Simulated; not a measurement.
**TmHgCl: one candidate of a structure search**

The task: take a trial cell of TmHgCl to zero force and stress.

Computed with an electronic-structure code (DFT PBE, scalar-relativistic, plane waves, PAW; 4f electrons in the core of a trivalent norm-conserving potential, unless a step's input says otherwise).

### Step 1. The structure to begin with

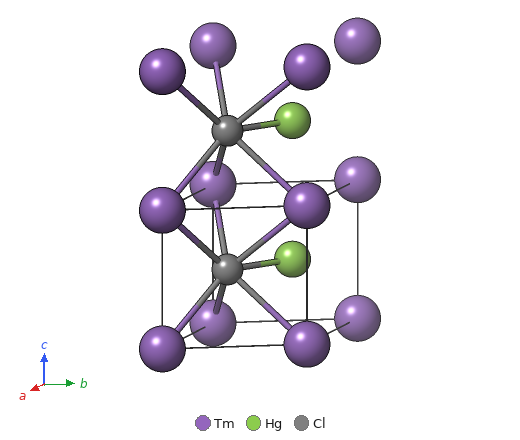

The starting structure, seen slightly off an axis (thulium purple, mercury green, chlorine grey). 1×1×2 cells are drawn. Atoms on the faces are drawn again on the opposite ones.

Coordinates:

```xyz
3
Lattice="4.4671 0.0000 0.0000 -2.2336 3.8686 0.0000 0.0000 0.0000 4.2984" Properties=species:S:1:pos:R:3 pbc="T T T"
Tm    0.0000    0.0000    0.0000
Hg    0.0000    2.5791    2.1492
Cl    2.2336    1.2895    2.1492
```

The cell is invented: species swapped into a database cell of SmPPt (P-6m2, No. 187), with Tm on the Sm sites, Cl on the P sites and Hg on the Pt sites. Lengths come from tabulated atomic sizes and are only a guess.

### Step 2. Probe: one point on a coarse mesh

File input.yaml:

```yaml
crystal:
  lattice:
    - [4.46710093, 0.0, 0.0]
    - [-2.23355046, 3.86862288, 0.0]
    - [0.0, 0.0, 4.29837558]
  atoms:
    - { symbol: Tm, position: [0.0, 0.0, 0.0] }
    - { symbol: Hg, position: [0.33333333, 0.66666667, 0.5] }
    - { symbol: Cl, position: [0.66666667, 0.33333333, 0.5] }
basis:
  ecutwfc: 690
kpoints:
  mp_grid: { grid: [6, 6, 4] }
hamiltonian:
  xc: pbe
  pseudopotentials:
    kind: paw
    paw: { Tm: "pseudopotentials/pbe/nc/lanthanide_3plus/Tm.nc.paw" }
scf:
  occupations: { method: gaussian, width: 0.1 }
  lower_state_search: "off"
output:
  forces: true
  stress: true
  eigenvalues: true
```

The run is started by

```console
> dft run input.yaml --threads 1 --pin off --max-ram 2560MiB --backend cpu --events-out ev --progress --plain --runs-dir out
```

Standard output, shortened:

```text
[...]
SCF converged after 10 iterations
Free energy (F): -16140.747926 eV
[...]
E sigma→0 (E₀):  -16140.746374 eV
Entropy (-TS):   -0.003105 eV (-1.035 meV/atom)
Fermi energy:    11.699971 eV
[...]
--- Forces (eV/Å), atoms counted from 1 ---
  atom   1  Tm    -0.00000000     0.00000000     0.00000000
  atom   2  Hg    -0.00000000     0.00000000     0.00000000
  atom   3  Cl     0.00000000    -0.00000000     0.00000000
[...]
--- Stress (GPa, compression-positive) ---
       10.949461      -0.000000       0.000000
       -0.000000      10.949461       0.000000
        0.000000       0.000000      -5.455506
  P = ⅓ Tr σ = 5.4811 GPa (54.811 kbar)
--- Band table (eV; the first three rows and the last of 21) ---
  k-point 0: bands = ["-103.9191", "-52.4004", "-52.4004", "-52.2770", "-42.8596", "-15.5566", "-15.5219", "-15.5219", "-6.1928", "2.8005", "2.8005", "4.1223", "4.1706", "4.1706", "6.0576", "6.3592", "7.3074", "7.3074", "11.2362", "12.6240", "12.6240", "13.5539", "13.5539"]
[...]
```

It took 12 s on 1 thread of Intel Xeon at 2.50GHz (Skylake/Cascade Lake), shared host; peak memory 0.37 GiB.

The probe gives pressure 5.5 GPa, largest force 0.00 eV/Å, gap on this mesh none (metal). A guess like this is first relaxed loosely on the coarse mesh.

### Step 3. Coarse relaxation

input.yaml, as its differences from that of step 2:

```diff
@@ -25 +25,6 @@
   eigenvalues: true
+relax:
+  adjacent_minimum: "off"
+  f_tol: 0.04
+  max_steps: 70
+  cell: { stress_tol: 0.4 }
```

The run is started by

```console
> dft run input.yaml --threads 1 --pin off --max-ram 2560MiB --backend cpu --events-out ev --progress --plain --runs-dir out
```

Standard output:

```text
Warning: RAYON_NUM_THREADS=1 ignored (pool sized by the plan → 1); use --threads N
Tm: read from a norm-conserving record beside PAW files; such a site has no one-centre terms, and under a hybrid no exact exchange with its core (scaled_semilocal), whatever hamiltonian.pseudopotentials.frozen_core_exchange says
Engine: dft, x86_64-unknown-linux-gnu
Pseudopotentials: kind: paw
Pseudopotential: Tm, nc, valence charge 11, recommended cutoff 680.284656 eV (normal), <dir>
Pseudopotential: Hg, paw, valence charge 20, recommended cutoff 420 eV (normal), Hg.paw
Pseudopotential: Cl, paw, valence charge 7, recommended cutoff 420 eV (normal), Cl.paw
Functional definition: PBE
  parameter kappa = 0.804
  parameter beta = 0.06672455060314922
  exchange = pbe_x(kappa = kappa, mu = beta*pi^2/3)
  correlation = pbe_c(beta = beta)
Crystal: 3 atoms, lattice volume = 74.283 Å³
Basis set: ecut = 690 eV, 3091 PW (Γ), exchange–correlation on 80×80×80 points (8 copies of the dense FFT grid, shifted against one another)
Bands: 23, of which v1, the nominal top of the filled ones, is band 19 counted from 1 (18 counted from 0)
Symmetry: 12 space group operations
Space group: P-6m2 (ITA 187), of the structure as read, at distance tolerance 4.2e-5 Å
k-points: 21 of 144 (time reversal used)
Non-local potential: Tm, projectors of the file, l = 0: 2, l = 1: 2, l = 2: 2, l = 3: 1
Non-local potential: Hg, projectors of the file, l = 0: 3, l = 1: 2, l = 2: 2, l = 3: 1
Non-local potential: Cl, projectors of the file, l = 0: 2, l = 1: 2, l = 2: 2
PAW form: soft (Blöchl's): semilocal exchange-correlation on the pseudo side does not see the compensation charge
PAW one-centre angular grid: Hg, 590 points (default); XC on 64 Gauss nodes
PAW one-centre angular grid: Cl, 110 points (default); XC on 64 Gauss nodes
Initial density: superposition of atomic densities (chi_scale 0.1, normalization cell, long waves kept (reshape's long-wave potential 0.00 eV rms))
Initial wavefunctions: pseudopotential atomic-orbital guess
Functional: x = pbe(κ = 0.804, μ = 0.2195149727645171), c = pbe(β = 0.06672455060314922)
SCF iter   1: F=—  HF=-16142.726397 eV  |F-HF|=—  |Δ(HF+E_count)|=         —  Δρ=6.92e-2  dr2=8.93e0  ethr=3.10e-3  ⟨swp⟩=4.1  Hψ=1757  notcnv=0
preconditioner: auto → Resta (q_TF=auto, 2.440 Å⁻¹)  ε∞=8.8  [insulator: Δε(μ)=0.259 eV  Ē_g=7.223 eV  σ=0.100 eV  W_gap=0.93  n_scr=20 (ndim 8)  ℏωp=20.2 eV  f_vac=0.000  D(μ)=0.31/eV (n_scr^D=0)  ε∞_Penn≈8.8]
SCF iter   2: F=—  HF=-16140.892199 eV  |F-HF|=—  |Δ(HF+E_count)|=    1.83e0  Δρ=1.63e-2  dr2=4.98e-1  ethr=3.10e-3  ⟨swp⟩=3.0  Hψ=1026  notcnv=0
preconditioner: auto → Kerker (q_TF=auto, 2.440 Å⁻¹)  [metal: Δε(μ)=0.051 eV  Ē_g=8.247 eV  σ=0.100 eV  W_gap=0.27  n_scr=20 (ndim 8)  ℏωp=20.2 eV  f_vac=0.000  D(μ)=0.99/eV (n_scr^D=2)]
SCF iter   3: F=—  HF=-16140.790863 eV  |F-HF|=—  |Δ(HF+E_count)|=   1.01e-1  Δρ=9.48e-3  dr2=1.46e-1  ethr=1.31e-3  ⟨swp⟩=2.0  Hψ=727  notcnv=0
SCF iter   4: F=—  HF=-16140.748920 eV  |F-HF|=—  |Δ(HF+E_count)|=   4.19e-2  Δρ=2.44e-3  dr2=8.93e-3  ethr=3.85e-4  ⟨swp⟩=2.2  Hψ=726  notcnv=0
SCF iter   5: F=—  HF=-16140.747881 eV  |F-HF|=—  |Δ(HF+E_count)|=   1.04e-3  Δρ=7.20e-4  dr2=5.45e-4  ethr=2.35e-5  ⟨swp⟩=2.2  Hψ=742  notcnv=0
SCF iter   6: F=—  HF=-16140.747908 eV  |F-HF|=—  |Δ(HF+E_count)|=   2.73e-5  Δρ=2.72e-4  dr2=8.22e-5  ethr=1.43e-6  ⟨swp⟩=2.5  Hψ=814  notcnv=0
SCF iter   7: F=—  HF=-16140.747925 eV  |F-HF|=—  |Δ(HF+E_count)|=   1.65e-5  Δρ=9.64e-5  dr2=1.73e-5  ethr=2.16e-7  ⟨swp⟩=2.0  Hψ=813  notcnv=0
SCF iter   8: F=—  HF=-16140.747926 eV  |F-HF|=—  |Δ(HF+E_count)|=   1.26e-6  Δρ=2.87e-5  dr2=1.33e-6  ethr=4.54e-8  ⟨swp⟩=2.5  Hψ=679  notcnv=0
SCF iter   9: F=—  HF=-16140.747926 eV  |F-HF|=—  |Δ(HF+E_count)|=   3.63e-8  Δρ=1.16e-5  dr2=1.02e-7  ethr=3.50e-9  ⟨swp⟩=2.0  Hψ=608  notcnv=0
SCF iter  10: F=-16140.747926 eV  HF=-16140.747926 eV  |F-HF|=3.37e-10  |Δ(HF+E_count)|=   1.06e-8  Δρ=1.76e-6  dr2=2.29e-9  ethr=2.63e-10  ⟨swp⟩=4.3  Hψ=1622  notcnv=0
SCF 1 converged in 10 iterations: F = -16140.747926 eV  dr2 = 2.29e-9
relax step   1: F+E_penalty+E_count = -16140.74792598 eV  Δ(F+E_penalty+E_count) = +0.000e0 eV  max|allowed force component| = 4.102e-16 eV/Å  Δτ_max = 0.0000 Å  P = +5.481 GPa  Ω = 74.283 Å³  (10 SCF iters, dr2 threshold 1.00e-7 eV, accepted)
Crystal: 3 atoms, lattice volume = 77.924 Å³
Basis set: ecut = 690 eV, 3167 PW (Γ), exchange–correlation on 80×80×80 points (8 copies of the dense FFT grid, shifted against one another)
Initial density: handed on by an earlier stage of this run
Initial wavefunctions: those handed on with the density
iter 1 solved again at ethr=5.76e-4 eV; its pass at ethr=3.10e-3 eV (dr2=2.19e-1 eV) is discarded
SCF iter   1: F=—  HF=-16141.325554 eV  |F-HF|=—  |Δ(HF+E_count)|=         —  Δρ=1.02e-2  dr2=2.18e-1  ethr=5.76e-4  ⟨swp⟩=1.0  Hψ=2940  notcnv=0
preconditioner: auto → Kerker (q_TF=auto, 2.421 Å⁻¹)  [metal: Δε(μ)=0.065 eV  Ē_g=8.384 eV  σ=0.100 eV  W_gap=0.35  n_scr=20 (ndim 8)  ℏωp=19.7 eV  f_vac=0.000  D(μ)=1.37/eV (n_scr^D=8)]
SCF iter   2: F=—  HF=-16141.288579 eV  |F-HF|=—  |Δ(HF+E_count)|=   3.70e-2  Δρ=6.19e-3  dr2=9.00e-2  ethr=5.74e-4  ⟨swp⟩=1.0  Hψ=483  notcnv=0
SCF iter   3: F=—  HF=-16141.262639 eV  |F-HF|=—  |Δ(HF+E_count)|=   2.59e-2  Δρ=1.25e-3  dr2=2.50e-3  ethr=2.37e-4  ⟨swp⟩=2.0  Hψ=562  notcnv=0
SCF iter   4: F=—  HF=-16141.262564 eV  |F-HF|=—  |Δ(HF+E_count)|=   7.43e-5  Δρ=5.63e-4  dr2=2.58e-4  ethr=6.58e-6  ⟨swp⟩=2.2  Hψ=798  notcnv=0
SCF iter   5: F=—  HF=-16141.262622 eV  |F-HF|=—  |Δ(HF+E_count)|=   5.82e-5  Δρ=1.31e-4  dr2=1.66e-5  ethr=6.80e-7  ⟨swp⟩=3.0  Hψ=806  notcnv=0
SCF iter   6: F=—  HF=-16141.262624 eV  |F-HF|=—  |Δ(HF+E_count)|=   1.65e-6  Δρ=5.72e-5  dr2=3.12e-6  ethr=4.38e-8  ⟨swp⟩=2.1  Hψ=814  notcnv=0
SCF iter   7: F=—  HF=-16141.262625 eV  |F-HF|=—  |Δ(HF+E_count)|=   5.19e-7  Δρ=1.81e-5  dr2=4.84e-7  ethr=8.20e-9  ⟨swp⟩=2.1  Hψ=841  notcnv=0
SCF iter   8: F=-16141.262625 eV  HF=-16141.262625 eV  |F-HF|=1.33e-10  |Δ(HF+E_count)|=   5.80e-8  Δρ=6.22e-6  dr2=5.62e-8  ethr=7.89e-10  ⟨swp⟩=4.5  Hψ=1764  notcnv=0
SCF 2 converged in 8 iterations: F = -16141.262625 eV  dr2 = 5.62e-8
relax step   2: F+E_penalty+E_count = -16141.26262468 eV  Δ(F+E_penalty+E_count) = -5.147e-1 eV  max|allowed force component| = 3.639e-16 eV/Å  Δτ_max = 0.0000 Å  P = +0.947 GPa  Ω = 77.924 Å³  energy of the carried Pulay correction = -2.884e-3 eV  (8 SCF iters, dr2 threshold 3.00e-7 eV, accepted)
Crystal: 3 atoms, lattice volume = 77.298 Å³
Basis set: ecut = 690 eV, 3179 PW (Γ), exchange–correlation on 80×80×80 points (8 copies of the dense FFT grid, shifted against one another)
iter 1 solved again at ethr=2.53e-4 eV; its pass at ethr=3.10e-3 eV (dr2=9.62e-2 eV) is discarded
SCF iter   1: F=—  HF=-16141.631470 eV  |F-HF|=—  |Δ(HF+E_count)|=         —  Δρ=6.76e-3  dr2=9.53e-2  ethr=2.53e-4  ⟨swp⟩=1.0  Hψ=2628  notcnv=0
preconditioner: auto → Resta (q_TF=auto, 2.424 Å⁻¹)  ε∞=6.9  [insulator: Δε(μ)=0.108 eV  Ē_g=8.190 eV  σ=0.100 eV  W_gap=0.54  n_scr=20 (ndim 8)  ℏωp=19.8 eV  f_vac=0.000  D(μ)=0.83/eV (n_scr^D=0)  ε∞_Penn≈6.9]
SCF iter   2: F=—  HF=-16141.612015 eV  |F-HF|=—  |Δ(HF+E_count)|=   1.95e-2  Δρ=3.73e-3  dr2=3.09e-2  ethr=2.51e-4  ⟨swp⟩=1.1  Hψ=485  notcnv=0
preconditioner: auto → Kerker (q_TF=auto, 2.424 Å⁻¹)  [metal: Δε(μ)=0.090 eV  Ē_g=8.202 eV  σ=0.100 eV  W_gap=0.48  n_scr=20 (ndim 8)  ℏωp=19.8 eV  f_vac=0.000  D(μ)=0.96/eV (n_scr^D=0)]
SCF iter   3: F=—  HF=-16141.602841 eV  |F-HF|=—  |Δ(HF+E_count)|=   9.17e-3  Δρ=5.79e-4  dr2=3.04e-4  ethr=8.14e-5  ⟨swp⟩=2.0  Hψ=571  notcnv=0
SCF iter   4: F=—  HF=-16141.602934 eV  |F-HF|=—  |Δ(HF+E_count)|=   9.32e-5  Δρ=2.24e-4  dr2=4.57e-5  ethr=8.00e-7  ⟨swp⟩=2.3  Hψ=740  notcnv=0
SCF iter   5: F=—  HF=-16141.602959 eV  |F-HF|=—  |Δ(HF+E_count)|=   2.50e-5  Δρ=5.43e-5  dr2=2.83e-6  ethr=1.20e-7  ⟨swp⟩=2.0  Hψ=649  notcnv=0
SCF iter   6: F=—  HF=-16141.602960 eV  |F-HF|=—  |Δ(HF+E_count)|=   4.79e-7  Δρ=2.24e-5  dr2=5.92e-7  ethr=7.89e-10  ⟨swp⟩=6.6  Hψ=2270  notcnv=0
SCF iter   7: F=-16141.602960 eV  HF=-16141.602960 eV  |F-HF|=5.42e-10  |Δ(HF+E_count)|=   7.16e-9  Δρ=7.59e-6  dr2=8.46e-8  ethr=7.89e-10  ⟨swp⟩=4.8  Hψ=1640  notcnv=0
SCF 3 converged in 7 iterations: F = -16141.602960 eV  dr2 = 8.46e-8
relax step   3: F+E_penalty+E_count = -16141.60295981 eV  Δ(F+E_penalty+E_count) = -3.403e-1 eV  max|allowed force component| = 1.018e-16 eV/Å  Δτ_max = 0.0000 Å  P = +0.165 GPa  Ω = 77.298 Å³  energy of the carried Pulay correction = -2.420e-3 eV  (7 SCF iters, dr2 threshold 3.00e-7 eV, accepted)
[... 11 lines left out ...]
relax step   4: F+E_penalty+E_count = -16141.91987065 eV  Δ(F+E_penalty+E_count) = -3.169e-1 eV  max|allowed force component| = 1.155e-16 eV/Å  Δτ_max = 0.0000 Å  P = +0.078 GPa  Ω = 75.835 Å³  energy of the carried Pulay correction = -1.295e-3 eV  (6 SCF iters, dr2 threshold 3.00e-7 eV, accepted)
[... 11 lines left out ...]
relax step   5: F+E_penalty+E_count = -16142.13873024 eV  Δ(F+E_penalty+E_count) = -2.189e-1 eV  max|allowed force component| = 5.860e-17 eV/Å  Δτ_max = 0.0000 Å  P = +0.493 GPa  Ω = 73.952 Å³  energy of the carried Pulay correction = +1.924e-4 eV  (6 SCF iters, dr2 threshold 3.00e-7 eV, accepted)
[... 11 lines left out ...]
relax step   6: F+E_penalty+E_count = -16142.17782157 eV  Δ(F+E_penalty+E_count) = -3.909e-2 eV  max|allowed force component| = 3.701e-17 eV/Å  Δτ_max = 0.0000 Å  P = -0.921 GPa  Ω = 75.561 Å³  energy of the carried Pulay correction = -1.108e-3 eV  (6 SCF iters, dr2 threshold 3.00e-7 eV, accepted)
[... 12 lines left out ...]
relax step   7: F+E_penalty+E_count = -16142.18511674 eV  Δ(F+E_penalty+E_count) = -7.295e-3 eV  max|allowed force component| = 2.159e-17 eV/Å  Δτ_max = 0.0000 Å  P = +0.017 GPa  Ω = 74.154 Å³  energy of the carried Pulay correction = +1.894e-5 eV  (6 SCF iters, dr2 threshold 3.00e-7 eV, accepted)
[... 10 lines left out ...]
relax step   8: F+E_penalty+E_count = -16142.22471497 eV  Δ(F+E_penalty+E_count) = -3.960e-2 eV  max|allowed force component| = 2.467e-17 eV/Å  Δτ_max = 0.0000 Å  P = +0.556 GPa  Ω = 74.154 Å³  stress off target by 8.34e-1 GPa  SCF on the basis re-selected at this cell (its energy is not comparable with the rows above)  (5 SCF iters)
[... 11 lines left out ...]
relax step   9: F+E_penalty+E_count = -16142.22635326 eV  Δ(F+E_penalty+E_count) = -1.638e-3 eV  max|allowed force component| = 1.357e-16 eV/Å  Δτ_max = 0.0000 Å  P = +0.057 GPa  Ω = 74.935 Å³  energy of the carried Pulay correction = -6.260e-4 eV  (5 SCF iters, dr2 threshold 3.00e-7 eV, accepted)
iter 1 solved again at ethr=3.43e-8 eV; its pass at ethr=3.10e-3 eV (dr2=1.30e-5 eV) is discarded
SCF iter   1: F=—  HF=-16142.227027 eV  |F-HF|=—  |Δ(HF+E_count)|=         —  Δρ=4.35e-5  dr2=2.07e-7  ethr=3.43e-8  ⟨swp⟩=3.2  Hψ=3246  notcnv=0
preconditioner: auto → Resta (q_TF=auto, 2.436 Å⁻¹)  ε∞=7.1  [insulator: Δε(μ)=0.259 eV  Ē_g=8.156 eV  σ=0.100 eV  W_gap=0.68  n_scr=20 (ndim 8)  ℏωp=20.1 eV  f_vac=0.000  D(μ)=0.54/eV (n_scr^D=0)  ε∞_Penn≈7.1]
SCF iter   2: F=—  HF=-16142.227035 eV  |F-HF|=—  |Δ(HF+E_count)|=   7.61e-6  Δρ=2.23e-5  dr2=6.53e-8  ethr=5.44e-10  ⟨swp⟩=2.2  Hψ=730  notcnv=0
SCF iter   3: F=—  HF=-16142.227036 eV  |F-HF|=—  |Δ(HF+E_count)|=   1.19e-6  Δρ=3.25e-6  dr2=9.21e-9  ethr=1.72e-10  ⟨swp⟩=2.3  Hψ=784  notcnv=0
SCF iter   4: F=-16142.227036 eV  HF=-16142.227036 eV  |F-HF|=3.19e-9  |Δ(HF+E_count)|=   5.08e-9  Δρ=1.31e-6  dr2=8.09e-10  ethr=5.05e-12  ⟨swp⟩=3.0  Hψ=1962  notcnv=0
SCF 10 converged in 4 iterations: F = -16142.227036 eV  dr2 = 8.09e-10
relax step  10: F+E_penalty+E_count = -16142.22703601 eV  Δ(F+E_penalty+E_count) = -6.828e-4 eV  max|allowed force component| = 1.172e-16 eV/Å  Δτ_max = 0.0000 Å  P = +0.071 GPa  Ω = 74.935 Å³  stress off target by 1.03e-1 GPa  SCF on the basis re-selected at this cell (its energy is not comparable with the rows above)  (4 SCF iters)
basis re-selected at this cell: Δ(F+E_penalty+E_count) = -6.828e-4 eV, ΔP = +0.014 GPa vs the last step (what re-selecting the basis moved, of the pressure what is left beyond the Pulay correction that the steps carried, after the strain that the cell walked since its last selection, with what the two solves' SCF thresholds leave and, on support functions, any second-order correction that the steps lacked; it is no measure of the basis error at this ecutwfc). This SCF's stress stands 1.03e-1 GPa from its target on what of the cell is left free (relax.cell.stress_tol is 4.00e-1 GPa) and its largest allowed force component is 1.17e-16 eV/Å (relax.f_tol is 4.00e-2 eV/Å): within both
SCF converged after 4 iterations
Free energy (F): -16142.227036 eV
Harris-Foulkes:  -16142.227036 eV  (|F-HF|=3.19e-9)
Internal energy: -16142.224344 eV  (E = F + TS)
E sigma→0 (E₀):  -16142.225690 eV
Entropy (-TS):   -0.002692 eV (-0.897 meV/atom)
Fermi energy:    11.276988 eV
--- Per-component energies (eV) ---
  E_band       = -604.259129
  E_kinetic    = 1073.373211
  E_local      = -3925.191396  (includes V_loc(G=0)·N_el)
  E_nonlocal   = 82.166427
  E_hartree    = 1599.112259
  E_xc         = -644.306625
  E_vxc        = -594.735558  (∫ρ·V_xc dr)
  E_paw        = -10603.124659  (= ΣΔE_a)
  E_vpaw       = -438.097367  (= ΣTr[D̂ρ^β])
  E_aug_tail   = 0.000111  (compensation charges beyond the density's cutoff)
  E_ewald      = -3724.253671
  E_smearing   = -0.002692  (= −TS)
  E_closure    = 0.000000  (closes the sum)
  Σ components = -16142.227036   (vs F -16142.227036, Δ=0.00e0)
--- Forces (eV/Å), atoms counted from 1 ---
  atom   1  Tm     0.00000000    -0.00000000     0.00000000
  atom   2  Hg    -0.00000000     0.00000000     0.00000000
  atom   3  Cl     0.00000000    -0.00000000     0.00000000
  max |Σ_I F_I| component: 1.85e-17 eV/Å
--- Stress (GPa, compression-positive) ---
        0.102588       0.000000       0.000000
        0.000000       0.102588       0.000000
        0.000000       0.000000       0.007914
  P = ⅓ Tr σ = 0.0710 GPa (0.710 kbar)
--- Band table (eV; the first three rows and the last of 21) ---
  k-point 0: bands = ["-104.1121", "-52.5548", "-52.5548", "-52.5092", "-43.1537", "-15.9295", "-15.9295", "-15.5124", "-5.5331", "3.4744", "3.4744", "3.4963", "4.2324", "4.2324", "5.1784", "6.3666", "6.3666", "7.8534", "10.3172", "11.5821", "11.5821", "14.4776", "14.4776"]
  k-point 1: bands = ["-104.1121", "-52.5544", "-52.5544", "-52.5143", "-43.1439", "-15.9082", "-15.9082", "-15.7162", "-5.3271", "3.5050", "3.5050", "3.9687", "3.9687", "4.0276", "5.5417", "6.6655", "6.6655", "6.9275", "11.3106", "11.3106", "11.8920", "13.3629", "13.3629"]
  k-point 2: bands = ["-104.1120", "-52.5541", "-52.5541", "-52.5194", "-43.1341", "-15.9118", "-15.8867", "-15.8867", "-5.1040", "3.5418", "3.5418", "3.7298", "3.7298", "4.4960", "4.9666", "6.9659", "6.9659", "8.4470", "10.4287", "11.0512", "11.0512", "12.6354", "12.6354"]
  k-point 20: bands = ["-104.1120", "-52.5541", "-52.5541", "-52.5194", "-43.1341", "-15.9086", "-15.8907", "-15.8897", "-5.0762", "3.6158", "3.6787", "3.8113", "3.9192", "4.0699", "5.6487", "5.8419", "6.0650", "10.0861", "10.1504", "10.8135", "12.3007", "13.3930", "13.6896"]
--- Relaxed structure (8 steps of the walk, 8 accepted, 2 SCFs on fresh bases) ---
  F+E_penalty+E_count = -16142.22703601 eV   max|allowed force component| = 1.172e-16 eV/Å   (the final SCF, on the basis selected at the relaxed cell)
  cell:  # Å, volume = 74.9349 Å³
    - [5.076911234255786, -3.280825834740232e-9, 0.0]
    - [-2.5384556142866144, 4.396734103264533, 0.0]
    - [0.0, 0.0, 3.3570255244720646]
  atoms:
    - { symbol: Tm, position: [-1.0712283964411758e-34, -2.0466486996856306e-34, 0.0] }
    - { symbol: Hg, position: [0.3333333333333333, 0.6666666666666666, 0.49999999999999994] }
    - { symbol: Cl, position: [0.6666666666666667, 0.3333333333333333, 0.49999999999999994] }
```

Run time: 2.4 min. Hardware: 1 thread of Intel Xeon at 2.50GHz (Skylake/Cascade Lake), shared host; peak memory 0.4 GiB.

The steps of the relaxation:

| step | E - E(step 1) (eV/cell) | largest force component (eV/Å) | pressure (GPa) | volume (Å³) |
| --- | --- | --- | --- | --- |
| 1 | 0.0000 | 0.0000 | 5.48 | 74.28 |
| 2 | -0.5147 | 0.0000 | 0.95 | 77.92 |
| 3 | -0.8550 | 0.0000 | 0.17 | 77.30 |
| 4 | -1.1719 | 0.0000 | 0.08 | 75.83 |
| 5 | -1.3908 | 0.0000 | 0.49 | 73.95 |
| 6 | -1.4299 | 0.0000 | -0.92 | 75.56 |
| 7 | -1.4372 | 0.0000 | 0.02 | 74.15 |
| 8 | -1.4768 | 0.0000 | 0.56 | 74.15 |
| 9 | -1.4784 | 0.0000 | 0.06 | 74.93 |
| 10 | -1.4791 | 0.0000 | 0.07 | 74.93 |

Step 1 is the start. Steps 8, 10 each repeat the geometry before them on a plane-wave basis chosen anew, so the energy can jump there without any move.

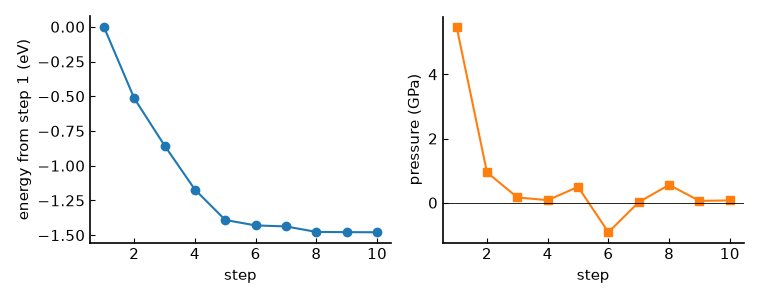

Energy and pressure along the relaxation.

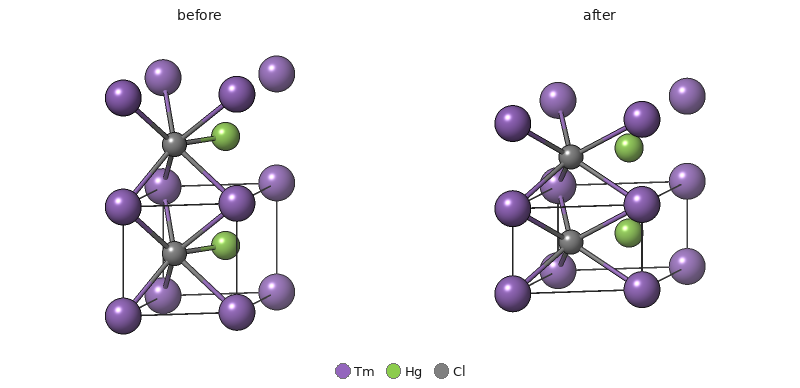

The structure before (left) and after (right) the relaxation, drawn at the same scale.

|  | before | after | change |
| --- | --- | --- | --- |
| a (Å) | 4.467 | 5.077 | +13.7 % |
| b (Å) | 4.467 | 5.077 | +13.7 % |
| c (Å) | 4.298 | 3.357 | -21.9 % |
| volume (Å³/atom) | 24.76 | 24.98 | +0.9 % |
| shortest distance (Å) | 2.579 | 2.931 | +13.7 % |
| space group (0.01 Å) | P-6m2 | P-6m2 | same |

Forces and stress were held to the start's 12 operations: a distortion of lower symmetry was not tested.

(Part 1 of 2 ends here.)
